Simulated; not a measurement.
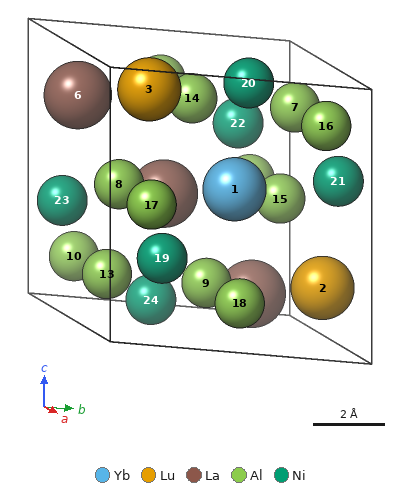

*The starting structure (spheres-only view of the cell of the calculation, seen slightly off an axis; atoms are numbered from 1 in the order of the input). An atom can appear more than once, as a periodic image.*

La₃YbLu₂Al₁₂Ni₆: geometry relaxation (part 1 of 5)

The run: geometry relaxation of La₃YbLu₂Al₁₂Ni₆ (24 atoms in the cell). Method and program: DFT PBEsol, scalar-relativistic, plane waves, PAW, spin-polarised.

The structure derives from an entry of the Crystallography Open Database. It belongs to a series of runs on one base structure; here: 1 Yb, 3 La, 2 Lu on the 6 sites of Yb, cell and atoms relaxed. Figures and captions count atoms from 1; the log counts them from 0 in places.

Input file:
```yaml
crystal:
  lattice:
    - [0.0, 0.0, 6.8734680502]
    - [-6.0514175532, -5.1783304096, 0.0]
    - [6.0514175532, -5.1783304096, 0.0]
  atoms:
    - { symbol: Yb, position: [0.7463283675, 0.5548252021, 0.5557297636], spin: -1.0 }
    - { symbol: Lu, position: [0.7500318373, 0.8905717738, 0.2243821537] }
    - { symbol: Lu, position: [0.7535521522, 0.226458146, 0.894180094] }
    - { symbol: La, position: [0.2485138478, 0.4408157898, 0.4421593507] }
    - { symbol: La, position: [0.2466120538, 0.7776424519, 0.104086113] }
    - { symbol: La, position: [0.2468775318, 0.1119840154, 0.7739879976] }
    - { symbol: Al, position: [0.5544222601, 0.8469810949, 0.8435015525] }
    - { symbol: Al, position: [0.5523822147, 0.1739894171, 0.5085428451] }
    - { symbol: Al, position: [0.5527172767, 0.5082198603, 0.1764368642] }
    - { symbol: Al, position: [0.0578956071, 0.1564841245, 0.1572243888] }
    - { symbol: Al, position: [0.0496541312, 0.490797533, 0.8260504848] }
    - { symbol: Al, position: [0.0531699147, 0.8308249911, 0.4917837922] }
    - { symbol: Al, position: [0.4468902387, 0.1604432542, 0.1618849322] }
    - { symbol: Al, position: [0.4443788538, 0.4878885891, 0.8279405729] }
    - { symbol: Al, position: [0.4525311116, 0.8221386658, 0.4915297484] }
    - { symbol: Al, position: [0.9471498911, 0.8426402734, 0.8453872218] }
    - { symbol: Al, position: [0.9463559479, 0.1747922041, 0.5044755307] }
    - { symbol: Al, position: [0.9518479263, 0.5102730009, 0.1728389349] }
    - { symbol: Ni, position: [0.7521278771, 0.2761325352, 0.2824653957] }
    - { symbol: Ni, position: [0.7506462067, 0.6078537561, 0.9478656003] }
    - { symbol: Ni, position: [0.7487179926, 0.9515699619, 0.6173934591] }
    - { symbol: Ni, position: [0.2491768586, 0.7247436427, 0.7226964395] }
    - { symbol: Ni, position: [0.2517029434, 0.0507213021, 0.3861167032] }
    - { symbol: Ni, position: [0.2533972699, 0.3895662571, 0.0529076013] }
basis:
  ecutwfc: 420
kpoints:
  mp_grid: { grid: [4, 4, 4] }
hamiltonian:
  xc: pbesol
scf:
  occupations: { method: gaussian, width: 0.05 }
  lower_state_search: "off"
output:
  forces: true
  stress: true
  eigenvalues: true
  populations: true
  hubbard: { sites: [{ species: Yb, l: f }] }
  write_density: true
  write_potential: true
  elf: true
  volumetric_format: npy
magnetization:
  spin_polarized: true
relax:
  adjacent_minimum: "off"
  f_tol: 0.03
  max_steps: 45
  cell: { stress_tol: 0.2 }
checkpoint:
  read: start.run
  write: ck
  compress: false
  write_wavefunctions: false
  write_every: 100000
```

Run on 8 threads of AMD EPYC (Zen 5), 32 GiB of memory available, shared host.

Launched with:
```bash
dft run input.yaml --threads 8 --pin off --max-ram 14336MiB --backend cpu --events-out ev --progress --plain --runs-dir out
```

Output:
```
Yb: projections on atomic orbitals take those of the free atom [Kr 4d10] 4f14 5s2 5p6 5d0 6s2, of charge +0.00 (hamiltonian.pseudopotentials.projection_atoms); the dataset's partial waves leave at most 1.5e-4 of an orbital's norm unspanned inside its sphere
Lu: projections on atomic orbitals take those of the free atom [Kr 4d10] 4f14 5s2 5p6 5d1 6s2, of charge +0.00 (hamiltonian.pseudopotentials.projection_atoms); the dataset's partial waves leave at most 5.1e-5 of an orbital's norm unspanned inside its sphere
La: projections on atomic orbitals take those of the free atom [Kr 4d10] 4f0 5s2 5p6 5d1 6s2, of charge +0.00 (hamiltonian.pseudopotentials.projection_atoms); the dataset's partial waves leave at most 1.9e-5 of an orbital's norm unspanned inside its sphere
Engine: dft, x86_64-unknown-linux-gnu
Pseudopotentials: kind: paw
Pseudopotential: Yb, paw, valence charge 24, recommended cutoff 420 eV (normal), Yb.paw
Pseudopotential: Lu, paw, valence charge 25, recommended cutoff 420 eV (normal), Lu.paw
Pseudopotential: La, paw, valence charge 11, recommended cutoff 420 eV (normal), La.paw
Pseudopotential: Al, paw, valence charge 3, recommended cutoff 420 eV (normal), Al.paw
Pseudopotential: Ni, paw, valence charge 18, recommended cutoff 420 eV (normal), Ni.paw
Functional definition: PBEsol
  exchange = pbesol_x
  correlation = pbesol_c
Crystal: 24 atoms, lattice volume = 430.777 Å³
Basis set: ecut = 420 eV, 8431 PW (Γ), exchange–correlation on 96×108×108 points (8 copies of the dense FFT grid, shifted against one another)
Bands: 152, of which v1, the nominal top of the filled ones, is band 126 counted from 1 (125 counted from 0)
Symmetry: 1 space group operations
Space group: P1 (ITA 1), of the structure as read, at distance tolerance 7.6e-5 Å
Magnetic group: BNS 1.1 (UNI 1), of the structure as read, at distance tolerance 7.6e-5 Å
k-points: 36 of 64 (time reversal used)
Non-local potential: Yb, projectors of the file, l = 0: 3, l = 1: 2, l = 2: 2, l = 3: 3
Non-local potential: Lu, projectors of the file, l = 0: 3, l = 1: 2, l = 2: 2, l = 3: 3
Non-local potential: La, projectors of the file, l = 0: 3, l = 1: 2, l = 2: 2, l = 3: 3
Non-local potential: Al, projectors of the file, l = 0: 2, l = 1: 2, l = 2: 1
Non-local potential: Ni, projectors of the file, l = 0: 3, l = 1: 2, l = 2: 3, l = 3: 1
PAW form: soft (Blöchl's): semilocal exchange-correlation on the pseudo side does not see the compensation charge
PAW frozen core: Yb, regenerated for the run's functional, and the local potential with it (the file was generated under x = pbe(κ = 0.804, μ = 0.2195149727645171), c = pbe(β = 0.06672455060314922))
PAW frozen core: Lu, regenerated for the run's functional, and the local potential with it (the file was generated under x = pbe(κ = 0.804, μ = 0.2195149727645171), c = pbe(β = 0.06672455060314922))
PAW frozen core: La, regenerated for the run's functional, and the local potential with it (the file was generated under x = pbe(κ = 0.804, μ = 0.2195149727645171), c = pbe(β = 0.06672455060314922))
PAW frozen core: Al, regenerated for the run's functional, and the local potential with it (the file was generated under x = pbe(κ = 0.804, μ = 0.2195149727645171), c = pbe(β = 0.06672455060314922))
PAW frozen core: Ni, regenerated for the run's functional, and the local potential with it (the file was generated under x = pbe(κ = 0.804, μ = 0.2195149727645171), c = pbe(β = 0.06672455060314922))
PAW one-centre angular grid: Yb, 590 points (default); XC on 64 Gauss nodes
PAW one-centre angular grid: Lu, 590 points (default); XC on 64 Gauss nodes
PAW one-centre angular grid: La, 590 points (default); XC on 64 Gauss nodes
PAW one-centre angular grid: Al, 110 points (default); XC on 64 Gauss nodes
PAW one-centre angular grid: Ni, 590 points (default); XC on 64 Gauss nodes
Initial density: read from a saved state, or passed on in memory by an earlier SCF of this step, an earlier step, the calling program or the single point that the run made first
Stability of the state it starts from, as read at its close in the collinear treatment: not read negative (Ritz values of 1 − χ₀K, real part plus size of imaginary part, from 0.74 to 0.89, by its mixing steps under no symmetry); its run was given moments
Starting moments: Σ|m| = 1 μB on 1 of 24 sites; this step starts from the density that it was given
Initial wavefunctions: pseudopotential atomic-orbital guess
Functional: x = pbesol(κ = 0.804, μ = 0.12345679012345678), c = pbesol(β = 0.046)
iter 1 solved again at ethr=9.68e-4 eV; its pass at ethr=3.10e-3 eV (dr2=2.43e0 eV) is discarded
```

Cost: the PBEsol cell relaxation behind this (24 atoms in its input) took 7.3 min of wall time on 8 threads of AMD EPYC 9R45 (Zen 5). The machine was shared with other jobs. The program was a development build.
